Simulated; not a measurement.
**Charge state +2 of V_O in Na3BrO (Pm-3m)**

Aim: the structure, spin and electronic states of V_O in Na3BrO (Pm-3m) with charge +2. The model is a cell of 60 host atoms with 1 O taken out.

Program: an electronic-structure code. Level of theory: plane-wave PAW DFT, PBEsol; relaxation and single points of a defect supercell at fixed charge in a uniform background. Results are calculated unless marked as measured.

### 1. Set-up

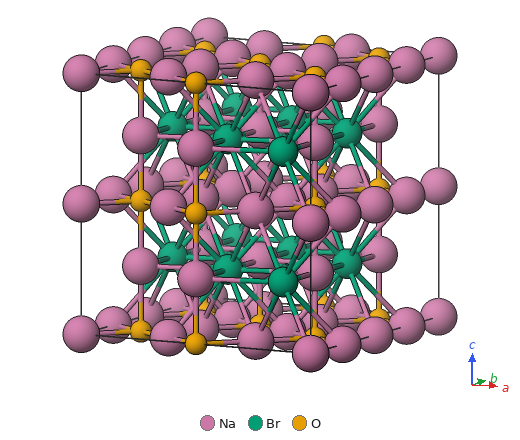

Start, viewed slightly off an axis; sodium pink, bromine teal, oxygen orange. Some periodic images of atoms are drawn too.

The cell holds 59 atoms: 36 Na, 12 Br and 11 O. Cell: a = 10.156 Å, b = 12.847 Å, c = 9.084 Å, α = 90.0°, β = 90.0°, γ = 108.4°. It derives from Na3BrO (space group Pm-3m). Nearest the centre at fractional (0.667, 0.417, 0.750): Na18 at 2.27 Å, Na9 at 2.27 Å, Na50 at 2.27 Å, Na24 at 2.27 Å, Na20 at 2.27 Å, Na46 at 2.27 Å, Br39 at 3.93 Å, Br54 at 3.93 Å. The cell carries charge +2.

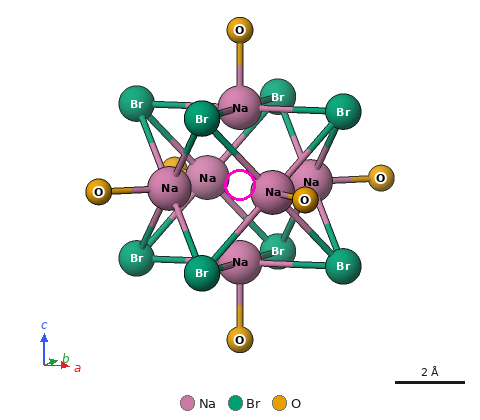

The atoms within 5 Å of the centre. A ring marks the centre wherever it is empty.

The host's dielectric constants go in as inputs: 3.26 for the electrons alone, 9.40 with the ions, from a response run on this crystal (DFPT, PBEsol) at that run's own cell.

The cell's shortest repeat is 9.1 Å.

### 2. Geometry, PBEsol

Random displacements of about 0.05 Å break the site symmetry at the start, so that the relaxation can reach a distorted minimum if there is one. Forces are taken at one point at (¼, ¼, ¼). The cell holds 2 electrons fewer than the neutral one, with a uniform background that keeps it neutral on the whole.

qp2.relax/input.yaml reads:

```yaml
crystal:
  lattice:
    - [9.08406599, 4.54203299, 0.0]
    - [-9.08406599, 9.08406599, 0.0]
    - [0.0, 0.0, 9.08406599]
  atoms:
    - { symbol: Na, position: [0.16666667, 0.16666667, 0.25] }
    - { symbol: Na, position: [0.5, 0.0, 0.25] }
    - { symbol: Na, position: [0.83333333, 0.33333333, 0.25] }
    - { symbol: Na, position: [0.16666667, 0.41666667, 0.25] }
    - { symbol: Na, position: [0.5, 0.25, 0.25] }
    - { symbol: Na, position: [0.83333333, 0.08333333, 0.25] }
    - { symbol: Na, position: [0.0, 0.25, 0.0] }
    - { symbol: Na, position: [0.33333333, 0.08333333, 0.0] }
    - { symbol: Na, position: [0.66666667, 0.41666667, 0.0] }
    - { symbol: Br, position: [0.0, 0.0, 0.0] }
    - { symbol: Br, position: [0.33333333, 0.33333333, 0.0] }
    - { symbol: Br, position: [0.66666667, 0.16666667, 0.0] }
    - { symbol: O, position: [0.0, 0.25, 0.25] }
    - { symbol: O, position: [0.33333333, 0.08333333, 0.25] }
    - { symbol: O, position: [0.66666667, 0.41666667, 0.25] }
    - { symbol: Na, position: [0.16666667, 0.16666667, 0.75] }
    - { symbol: Na, position: [0.5, 0.0, 0.75] }
    - { symbol: Na, position: [0.83333333, 0.33333333, 0.75] }
    - { symbol: Na, position: [0.16666667, 0.41666667, 0.75] }
    - { symbol: Na, position: [0.5, 0.25, 0.75] }
    - { symbol: Na, position: [0.83333333, 0.08333333, 0.75] }
    - { symbol: Na, position: [0.0, 0.25, 0.5] }
    - { symbol: Na, position: [0.33333333, 0.08333333, 0.5] }
    - { symbol: Na, position: [0.66666667, 0.41666667, 0.5] }
    - { symbol: Br, position: [0.0, 0.0, 0.5] }
    - { symbol: Br, position: [0.33333333, 0.33333333, 0.5] }
    - { symbol: Br, position: [0.66666667, 0.16666667, 0.5] }
    - { symbol: O, position: [0.0, 0.25, 0.75] }
    - { symbol: O, position: [0.33333333, 0.08333333, 0.75] }
    - { symbol: Na, position: [0.16666667, 0.66666667, 0.25] }
    - { symbol: Na, position: [0.5, 0.5, 0.25] }
    - { symbol: Na, position: [0.83333333, 0.83333333, 0.25] }
    - { symbol: Na, position: [0.16666667, 0.91666667, 0.25] }
    - { symbol: Na, position: [0.5, 0.75, 0.25] }
    - { symbol: Na, position: [0.83333333, 0.58333333, 0.25] }
    - { symbol: Na, position: [0.0, 0.75, 0.0] }
    - { symbol: Na, position: [0.33333333, 0.58333333, 0.0] }
    - { symbol: Na, position: [0.66666667, 0.91666667, 0.0] }
    - { symbol: Br, position: [0.0, 0.5, 0.0] }
    - { symbol: Br, position: [0.33333333, 0.83333333, 0.0] }
    - { symbol: Br, position: [0.66666667, 0.66666667, 0.0] }
    - { symbol: O, position: [0.0, 0.75, 0.25] }
    - { symbol: O, position: [0.33333333, 0.58333333, 0.25] }
    - { symbol: O, position: [0.66666667, 0.91666667, 0.25] }
    - { symbol: Na, position: [0.16666667, 0.66666667, 0.75] }
    - { symbol: Na, position: [0.5, 0.5, 0.75] }
    - { symbol: Na, position: [0.83333333, 0.83333333, 0.75] }
    - { symbol: Na, position: [0.16666667, 0.91666667, 0.75] }
    - { symbol: Na, position: [0.5, 0.75, 0.75] }
    - { symbol: Na, position: [0.83333333, 0.58333333, 0.75] }
    - { symbol: Na, position: [0.0, 0.75, 0.5] }
    - { symbol: Na, position: [0.33333333, 0.58333333, 0.5] }
    - { symbol: Na, position: [0.66666667, 0.91666667, 0.5] }
    - { symbol: Br, position: [0.0, 0.5, 0.5] }
    - { symbol: Br, position: [0.33333333, 0.83333333, 0.5] }
    - { symbol: Br, position: [0.66666667, 0.66666667, 0.5] }
    - { symbol: O, position: [0.0, 0.75, 0.75] }
    - { symbol: O, position: [0.33333333, 0.58333333, 0.75] }
    - { symbol: O, position: [0.66666667, 0.91666667, 0.75] }
  host:
    repeats: [1, 2, 2]
    atoms:
      - { symbol: Na, position: [0.16666667, 0.33333333, 0.5] }
      - { symbol: Na, position: [0.5, 0.0, 0.5] }
      # ... 13 more atoms of the perfect host
total_charge: 2
basis:
  ecutwfc: 420
  xc_grid: 2
hamiltonian:
  xc: pbesol
kpoints:
  mp_grid: { grid: [1, 1, 1], shift: [0.25, 0.25, 0.25] }
scf:
  occupations: { method: fixed }
  max_iter: 60
output:
  forces: true
  charged_corrections:
    epsilon: 3.26
    static_epsilon: 9.4
    defect_position: [0.666667, 0.416667, 0.75]
relax:
  f_tol: 0.02
  max_steps: 80
  random_displacement: { amplitude: 0.05, seed: 5755 }
checkpoint:
  write: "../qp2.relax.run"
  compress: false
  write_wavefunctions: true
  write_every: 100000
```

Started as:

```
> dft run input.yaml --threads 4 --pin off --max-ram 14131MiB --backend cpu --events-out ev --progress --plain --runs-dir out
```

Numbers of over 12 decimals in the logs are rounded to 6 here.

What it wrote:

```text
[... repeated set-up lines and file paths are left out, and long positions are rounded to six places ...]
Engine: dft, aarch64-unknown-linux-gnu
Pseudopotentials: kind: paw
Pseudopotential: Na, paw, valence charge 9, recommended cutoff 420 eV (normal), Na.paw
Pseudopotential: Br, paw, valence charge 7, recommended cutoff 420 eV (normal), Br.paw
Pseudopotential: O, paw, valence charge 6, recommended cutoff 420 eV (normal), O.paw
Functional definition: PBEsol
  exchange = pbesol_x
  correlation = pbesol_c
Crystal: 59 atoms, lattice volume = 1124.429 Å³
Basis set: ecut = 420 eV, 22007 PW (Γ), exchange–correlation on 144×180×128 points (8 copies of the dense FFT grid, shifted against one another)
Bands: 295, of which v1, the nominal top of the filled ones, is band 236 counted from 1 (235 counted from 0)
Symmetry: 1 space group operations
k-points: 1
Non-local potential: Na, projectors of the file, l = 0: 3, l = 1: 2, l = 2: 1
Non-local potential: Br, projectors of the file, l = 0: 2, l = 1: 2, l = 2: 2
Non-local potential: O, projectors of the file, l = 0: 2, l = 1: 2, l = 2: 1
PAW form: soft (Blöchl's): semilocal exchange-correlation on the pseudo side does not see the compensation charge
PAW frozen core: Na, regenerated for the run's functional, and the local potential with it (the file was generated under x = pbe(κ = 0.804, μ = 0.219515), c = pbe(β = 0.066725))
PAW frozen core: Br, regenerated for the run's functional, and the local potential with it (the file was generated under x = pbe(κ = 0.804, μ = 0.219515), c = pbe(β = 0.066725))
PAW frozen core: O, regenerated for the run's functional, and the local potential with it (the file was generated under x = pbe(κ = 0.804, μ = 0.219515), c = pbe(β = 0.066725))
PAW one-centre angular grid: Na, 110 points (default); XC on 64 Gauss nodes
PAW one-centre angular grid: Br, 110 points (default); XC on 64 Gauss nodes
PAW one-centre angular grid: O, 110 points (default); XC on 64 Gauss nodes
Initial density: superposition of atomic densities (neutral atoms scaled as one to the charged cell's electrons: chi_scale 0, normalization atom), corrected by the library's trained network
Initial wavefunctions: pseudopotential atomic-orbital guess
Functional: x = pbesol(κ = 0.804, μ = 0.123457), c = pbesol(β = 0.046)
SCF iter   1: F=—  HF=-92198.862277 eV  |F-HF|=—  |Δ(HF+E_count)|=         —  Δρ=1.01e-2  dr2=6.09e0  ethr=1.77e-3  ⟨swp⟩=5.0  Hψ=853  notcnv=0  defer=57
preconditioner: auto → Resta (q_TF=auto, 2.361 Å⁻¹)  ε∞=2.9  [insulator: Δε(μ)=1.715 eV  Ē_g=10.936 eV  n_scr=252 (ndim 8)  ℏωp=15.0 eV  f_vac=0.009  ε∞_Penn≈2.9]
SCF iter   2: F=—  HF=-92197.209656 eV  |F-HF|=—  |Δ(HF+E_count)|=    1.65e0  Δρ=6.00e-3  dr2=1.59e0  ethr=1.29e-3  ⟨swp⟩=3.0  Hψ=321  notcnv=0  defer=57
SCF iter   3: F=—  HF=-92197.158500 eV  |F-HF|=—  |Δ(HF+E_count)|=   5.12e-2  Δρ=2.65e-2  dr2=1.81e1  ethr=3.36e-4  ⟨swp⟩=5.0  Hψ=446  notcnv=0  defer=57  recentre
SCF iter   4: F=—  HF=-92196.987251 eV  |F-HF|=—  |Δ(HF+E_count)|=   1.71e-1  Δρ=8.24e-3  dr2=1.10e0  ethr=3.36e-4  ⟨swp⟩=3.0  Hψ=410  notcnv=0  defer=57
SCF iter   5: F=—  HF=-92196.832319 eV  |F-HF|=—  |Δ(HF+E_count)|=   1.55e-1  Δρ=4.05e-3  dr2=3.22e-1  ethr=2.33e-4  ⟨swp⟩=2.0  Hψ=325  notcnv=0  defer=57
SCF iter   6: F=—  HF=-92196.818677 eV  |F-HF|=—  |Δ(HF+E_count)|=   1.36e-2  Δρ=3.22e-3  dr2=3.55e-1  ethr=6.82e-5  ⟨swp⟩=2.0  Hψ=317  notcnv=0  defer=57
SCF iter   7: F=—  HF=-92196.788699 eV  |F-HF|=—  |Δ(HF+E_count)|=   3.00e-2  Δρ=2.54e-3  dr2=1.31e-1  ethr=6.82e-5  ⟨swp⟩=3.0  Hψ=261  notcnv=0  defer=57
SCF iter   8: F=—  HF=-92196.772524 eV  |F-HF|=—  |Δ(HF+E_count)|=   1.62e-2  Δρ=1.80e-3  dr2=5.69e-2  ethr=2.77e-5  ⟨swp⟩=3.0  Hψ=271  notcnv=0  defer=57
SCF iter   9: F=—  HF=-92196.767261 eV  |F-HF|=—  |Δ(HF+E_count)|=   5.26e-3  Δρ=1.25e-3  dr2=3.80e-2  ethr=1.21e-5  ⟨swp⟩=3.0  Hψ=274  notcnv=0  defer=57
SCF iter  10: F=—  HF=-92196.763539 eV  |F-HF|=—  |Δ(HF+E_count)|=   3.72e-3  Δρ=7.46e-4  dr2=8.24e-3  ethr=8.05e-6  ⟨swp⟩=2.0  Hψ=249  notcnv=0  defer=57
SCF iter  11: F=—  HF=-92196.761729 eV  |F-HF|=—  |Δ(HF+E_count)|=   1.81e-3  Δρ=6.15e-4  dr2=8.15e-3  ethr=1.75e-6  ⟨swp⟩=2.0  Hψ=369  notcnv=0  defer=57
SCF iter  12: F=—  HF=-92196.761617 eV  |F-HF|=—  |Δ(HF+E_count)|=   1.12e-4  Δρ=5.14e-4  dr2=4.80e-3  ethr=1.73e-6  ⟨swp⟩=2.0  Hψ=387  notcnv=0  defer=57
SCF iter  13: F=—  HF=-92196.761410 eV  |F-HF|=—  |Δ(HF+E_count)|=   2.07e-4  Δρ=3.70e-4  dr2=2.95e-3  ethr=1.02e-6  ⟨swp⟩=1.0  Hψ=240  notcnv=0  defer=57
SCF iter  14: F=—  HF=-92196.761204 eV  |F-HF|=—  |Δ(HF+E_count)|=   2.06e-4  Δρ=1.65e-4  dr2=6.47e-4  ethr=6.25e-7  ⟨swp⟩=2.0  Hψ=249  notcnv=0  defer=57
SCF iter  15: F=—  HF=-92196.761161 eV  |F-HF|=—  |Δ(HF+E_count)|=   4.27e-5  Δρ=7.43e-5  dr2=8.60e-5  ethr=1.37e-7  ⟨swp⟩=2.0  Hψ=249  notcnv=0  defer=57
SCF iter  16: F=—  HF=-92196.761155 eV  |F-HF|=—  |Δ(HF+E_count)|=   5.80e-6  Δρ=4.35e-5  dr2=4.16e-5  ethr=1.82e-8  ⟨swp⟩=2.0  Hψ=311  notcnv=0  defer=57
SCF iter  17: F=-92196.761149 eV  HF=-92196.761153 eV  |F-HF|=4.08e-6  |Δ(HF+E_count)|=   2.00e-6  Δρ=1.65e-5  dr2=4.82e-6  ethr=2.12e-9  ⟨swp⟩=2.0  Hψ=673  notcnv=0
SCF 1 converged in 17 iterations: F = -92196.761149 eV  dr2 = 4.82e-6
  greatest PAW one-centre occupation: 0.999 electrons in one spin orbital (limit 2), on the Na atom at site 34 (counted from 0), in its partial waves of l = 0
relax step   1: F+E_penalty+E_count = -92196.76114909 eV  Δ(F+E_penalty+E_count) = +0.000e0 eV  max|allowed force component| = 1.248e0 eV/Å  Δτ_max = 0.0000 Å  (17 SCF iters, dr2 threshold 1.00e-5 eV, accepted)
[... the SCF cycles and remarks between the steps are left out from here to the last step ...]
relax step   2: F+E_penalty+E_count = -92197.99850089 eV  Δ(F+E_penalty+E_count) = -1.237e0 eV  max|allowed force component| = 4.089e-1 eV/Å  Δτ_max = 0.1948 Å  (9 SCF iters, dr2 threshold 9.74e-5 eV, accepted)
relax step   3: F+E_penalty+E_count = -92198.51607589 eV  Δ(F+E_penalty+E_count) = -5.176e-1 eV  max|allowed force component| = 2.821e-1 eV/Å  Δτ_max = 0.1935 Å  (8 SCF iters, dr2 threshold 1.05e-5 eV, accepted)
relax step   4: F+E_penalty+E_count = -92198.55277621 eV  Δ(F+E_penalty+E_count) = -3.670e-2 eV  max|allowed force component| = 1.284e-1 eV/Å  Δτ_max = 0.0514 Å  (7 SCF iters, dr2 threshold 8.54e-6 eV, accepted)
relax step   5: F+E_penalty+E_count = -92198.55935387 eV  Δ(F+E_penalty+E_count) = -6.578e-3 eV  max|allowed force component| = 1.234e-2 eV/Å  Δτ_max = 0.0217 Å  (7 SCF iters, dr2 threshold 3.42e-6 eV, accepted)
iter 1 solved again at ethr=1.14e-10 eV; its pass at ethr=3.10e-3 eV (dr2=5.39e-7 eV) is discarded
SCF iter   1: F=—  HF=-92198.561662 eV  |F-HF|=—  |Δ(HF+E_count)|=         —  Δρ=8.40e-6  dr2=5.45e-7  ethr=1.14e-10  ⟨swp⟩=2.0  Hψ=901  notcnv=0  defer=55
SCF iter   2: F=—  HF=-92198.559354 eV  |F-HF|=—  |Δ(HF+E_count)|=   2.31e-3  Δρ=7.50e-6  dr2=5.44e-7  ethr=1.14e-10  ⟨swp⟩=3.0  Hψ=659  notcnv=0  defer=55
SCF iter   3: F=-92198.559354 eV  HF=-92198.559354 eV  |F-HF|=2.90e-8  |Δ(HF+E_count)|=   6.51e-8  Δρ=2.72e-6  dr2=6.07e-8  ethr=2.12e-11  ⟨swp⟩=2.0  Hψ=850  notcnv=0
SCF 6 converged in 3 iterations: F = -92198.559354 eV  dr2 = 6.07e-8
relax step   6: F+E_penalty+E_count = -92198.55935402 eV  Δ(F+E_penalty+E_count) = -1.503e-7 eV  max|allowed force component| = 1.223e-2 eV/Å  Δτ_max = 0.0000 Å  (3 SCF iters, accepted)
NSCF: frozen V_eff on 1 k-points
the band table was solved once a step of the walk had ended and its energy, with any forces and stress, was formed, with the checks that follow a solve (1284 applications of the Hamiltonian). They found nothing against the state; [...]
SCF converged after 3 iterations
Free energy (F): -92198.559354 eV
Harris-Foulkes:  -92198.559354 eV  (|F-HF|=2.90e-8)
Internal energy: -92198.559354 eV  (E = F + TS)
E sigma→0 (E₀):  -92198.559354 eV
Fermi energy:    3.534892 eV
--- Per-component energies (eV) ---
  E_band       = -7583.888300
  E_kinetic    = 7879.663563
  E_local      = -54223.177362  (includes V_loc(G=0)·N_el)
  E_nonlocal   = 5554.628742
  E_hartree    = 19603.384579
  E_xc         = -5334.716158
  E_vxc        = -4079.275518  (∫ρ·V_xc dr)
  E_paw        = -37225.504418  (= ΣΔE_a)
  E_vpaw       = -1922.526766  (= ΣTr[D̂ρ^β])
  E_aug_tail   = 0.025396  (compensation charges beyond the density's cutoff)
  E_ewald      = -28456.328083
  E_core_change = 3.464387  (= ΣΔE_core)
  E_smearing   = -0.000000  (= −TS)
  E_closure    = 0.000000  (closes the sum)
  E_deformation_potential = 22.644795  (in the stress; not in F)
  Σ components = -92198.559354   (vs F -92198.559354, Δ=0.00e0)
--- Forces (eV/Å), atoms counted from 1 ---
  atom   1  Na    -0.00255290    -0.00296691     0.00097221
  atom   2  Na    -0.00126720    -0.00707745    -0.00138465
  [... 6 atoms left out ...]
  atom   9  Na    -0.00115801     0.00223008     0.00524326
  [... 2 atoms left out ...]
  atom  12  Br    -0.00239559    -0.00175648    -0.00090577
  [... 5 atoms left out ...]
  atom  18  Na     0.00186162    -0.00276912    -0.00014492
  [... 1 atom left out ...]
  atom  20  Na    -0.00799953    -0.00997305    -0.00102015
  [... 3 atoms left out ...]
  atom  24  Na     0.00027357     0.00475837    -0.00862570
  [... 2 atoms left out ...]
  atom  27  Br    -0.00043524    -0.00278973    -0.00105063
  [... 11 atoms left out ...]
  atom  39  Br    -0.00258393     0.00055762    -0.00249342
  [... 6 atoms left out ...]
  atom  46  Na    -0.00728062     0.00504151    -0.00081297
  [... 3 atoms left out ...]
  atom  50  Na     0.00285429     0.00438901     0.00403592
  [... 3 atoms left out ...]
  atom  54  Br    -0.00422553    -0.00021918     0.00149570
  [... 5 atoms left out ...]
  max |Σ_I F_I| component: 5.79e-5 eV/Å
--- Charged-cell corrections in eV (Makov–Payne, q = +2.000 e, ε = 9.400) ---
  F (periodic)     = -92198.559354  (uncorrected; the corrections below are reported, never added to it)
  E_corr1          = +0.818046  (monopole, q²α_M/2εL)
  F Makov-Payne    = -92197.741309  (F + E_corr1; no measured alignment; for a localised charge, not one spread in a band: unchecked)
  no potential alignment in this run, which stands beside a crystal: run the host's input off dft write-host-input, and read the two finished runs by dft place-levels (neither reads a slab, a wire or a sheet, whose cell leaves a vacuum)
--- Band table (eV) ---
  k-point 0: bands = ["-47.1599", "-47.1573", "-47.1519", "-47.1464", [... 287 left out ...] "11.1448", "11.2348", "11.2520", "11.3255"]
--- Relaxed structure (6 steps of the walk, 6 accepted, 0 SCFs on fresh bases) ---
  F+E_penalty+E_count = -92198.55935402 eV   max|allowed force component| = 1.223e-2 eV/Å
  atoms:
    - { symbol: Na, position: [0.165903, 0.160923, 0.249571] }
    - { symbol: Na, position: [0.496705, -0.004230, 0.249916] }
    [... 6 atoms left out ...]
    - { symbol: Na, position: [0.667046, 0.416264, 0.018180] }
    [... 2 atoms left out ...]
    - { symbol: Br, position: [0.670344, 0.186272, -0.020814] }
    [... 5 atoms left out ...]
    - { symbol: Na, position: [0.854552, 0.321535, 0.749531] }
    [... 1 atom left out ...]
    - { symbol: Na, position: [0.484400, 0.229940, 0.749657] }
    [... 3 atoms left out ...]
    - { symbol: Na, position: [0.666509, 0.415833, 0.480840] }
    [... 2 atoms left out ...]
    - { symbol: Br, position: [0.669986, 0.186089, 0.520198] }
    [... 11 atoms left out ...]
    - { symbol: Br, position: [-0.027446, 0.492017, -0.021967] }
    [... 6 atoms left out ...]
    - { symbol: Na, position: [0.479304, 0.510764, 0.749714] }
    [... 3 atoms left out ...]
    - { symbol: Na, position: [0.850111, 0.602155, 0.749071] }
    [... 3 atoms left out ...]
    - { symbol: Br, position: [-0.027536, 0.491766, 0.520799] }
    [... 5 atoms left out ...]
```

Elapsed: 94 s, on 4 threads of Arm Neoverse V1, shared host; peak memory 2 GiB.

Relaxation path:

```csv
step,energy less that of the first step (eV),largest force component (eV/Å)
1,0.0000,1.2483
2,-1.2374,0.4089
3,-1.7549,0.2821
4,-1.7916,0.1284
5,-1.7982,0.0123
6,-1.7982,0.0122
```

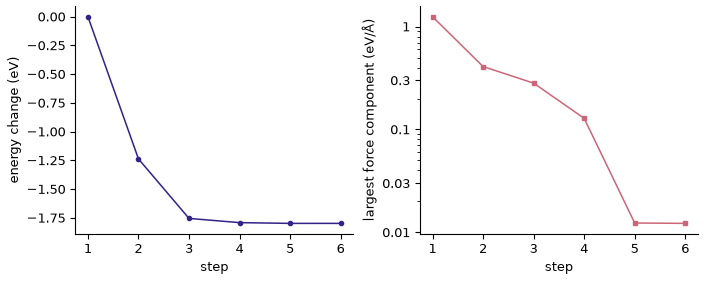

Energy and largest force along the relaxation.

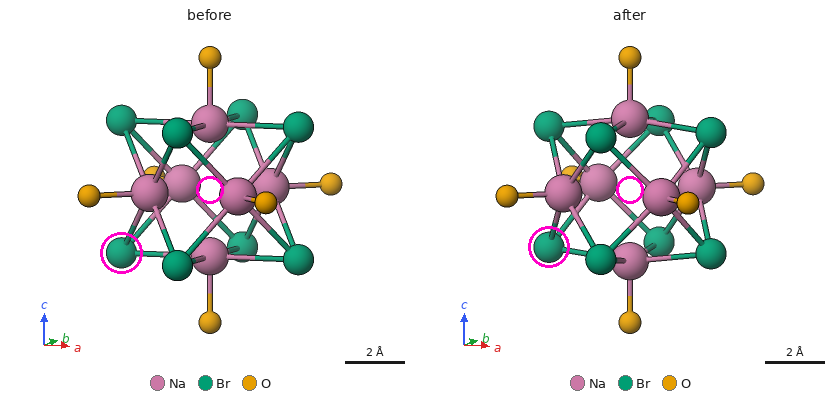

Before and after: the atoms that start within 5 Å of the centre. Br26, which moves most, is ringed if it is among them. A ring with no atom in it marks the empty centre.

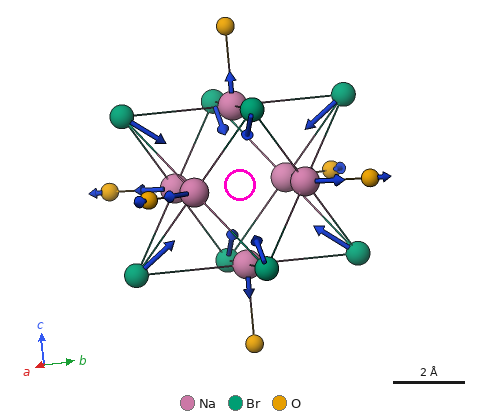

Displacements in the relaxation from the typed sites near the centre, exaggerated, the mean shift taken out; the longest in the cell stands for 0.33 Å. A ring marks the centre wherever it is empty.

The atoms that moved most (Å, from the sites as typed, ahead of the random displacement, the mean shift of all atoms taken out):

```csv
atom,dx,dy,dz,length
Br26,0.186,0.194,0.199,0.334
Br11,0.184,0.196,-0.196,0.333
Br39,-0.182,-0.193,-0.195,0.330
Br54,-0.181,-0.196,0.193,0.329
Br56,0.154,-0.198,0.188,0.314
Br41,0.156,-0.194,-0.189,0.312
Br27,-0.152,0.195,0.188,0.311
Br12,-0.150,0.199,-0.185,0.310
```

The largest force component ends at 0.0122 eV/Å, within the tolerance of 0.02 eV/Å. The energy fell by 1.80 eV, counted from the randomly displaced start.

Neighbours of the ideal centre at the end:

```csv
atom,distance (Å)
Na9,2.436
Na24,2.445
Na50,2.518
Na20,2.524
Na46,2.557
Na18,2.571
Br11,3.598
Br26,3.601
Br39,3.602
Br54,3.608
Br41,3.615
Br56,3.619
Br12,3.629
Br27,3.633
```

(Part 1 of 2 ends here.)

[Logs are printed without paths, hosts, clocks, repeated set-up lines and the standing remarks that a program may print on its own settings, such as how far it seeks lower states.]

[Hosts, paths, dates, database ids (printed as entryN), source tags and the programs' standing remarks are cut or masked in the printed files.]

[A defect's name tells the site on which it was built; relaxed atoms can leave that site.]

[For some hosts the program warned that the k-mesh of the response run may be too coarse for force constants and the static dielectric constant; such warnings are not shown here.]
